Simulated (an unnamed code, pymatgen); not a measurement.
# Which functional gets the lattice constants of BaBr₂ right?

BaBr₂, orthorhombic, space group Pnma (No. 62), a = 8.276 Å, b = 4.960 Å and c = 9.926 Å, as measured (doi:10.1016/j.jssc.2011.09.004). The cell and the atoms were relaxed at zero pressure with three functionals in the unnamed code.

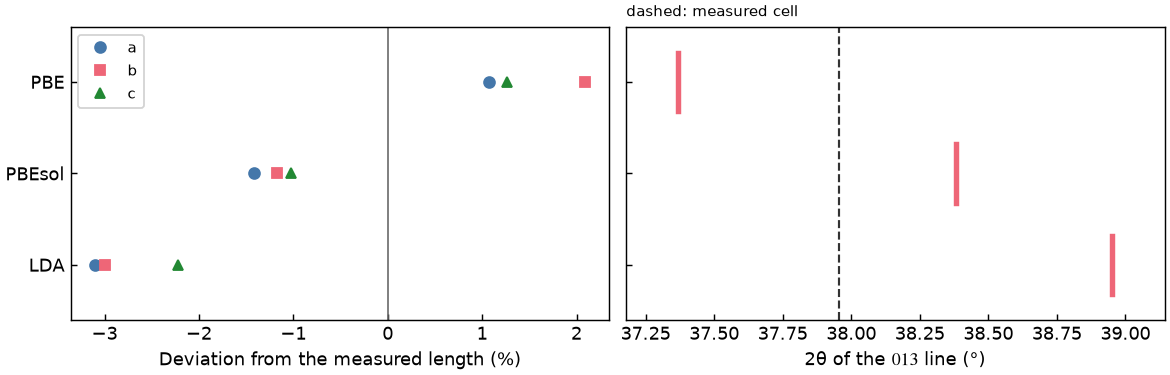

PBEsol comes closest to the measured volume (−3.6 %); LDA gives the smallest cell (−8.1 %) and PBE the largest (+4.5 %). LDA, PBEsol and PBE follow in their usual order: LDA binds most strongly, PBE least. In a powder pattern that matters: with Co Kα radiation (1.7903 Å) the (013) line stands at 37.96° for the measured cell and between 37.37° and 38.95° for the computed ones. The computed cells leave out thermal expansion and zero-point motion, which usually make a real cell slightly larger; the temperature of the measurement isn't recorded.

```
functional  a (Å)  b (Å)   c (Å)  volume (%)
  measured  8.276  4.960   9.926            
       LDA  8.019  4.812   9.705        −8.1
    PBEsol  8.159  4.902   9.825        −3.6
       PBE  8.364  5.063  10.052        +4.5
```

Run times and hardware (BaBr2), all on 4 threads of Arm Neoverse V2, shared host:

| program | run | level | atoms | k-mesh | cutoff | wall time |
| --- | --- | --- | --- | --- | --- | --- |
| pymatgen | X-ray powder pattern | – | – | – | – | 1.4 s |
| unnamed code | cell relaxation | PBEsol | 12 | 4×6×3 | 420 eV | 36 s |
| unnamed code | cell relaxation | LDA | 12 | 4×6×3 | 420 eV | 40 s |
| unnamed code | cell relaxation | PBE | 12 | 4×6×3 | 420 eV | 48 s |
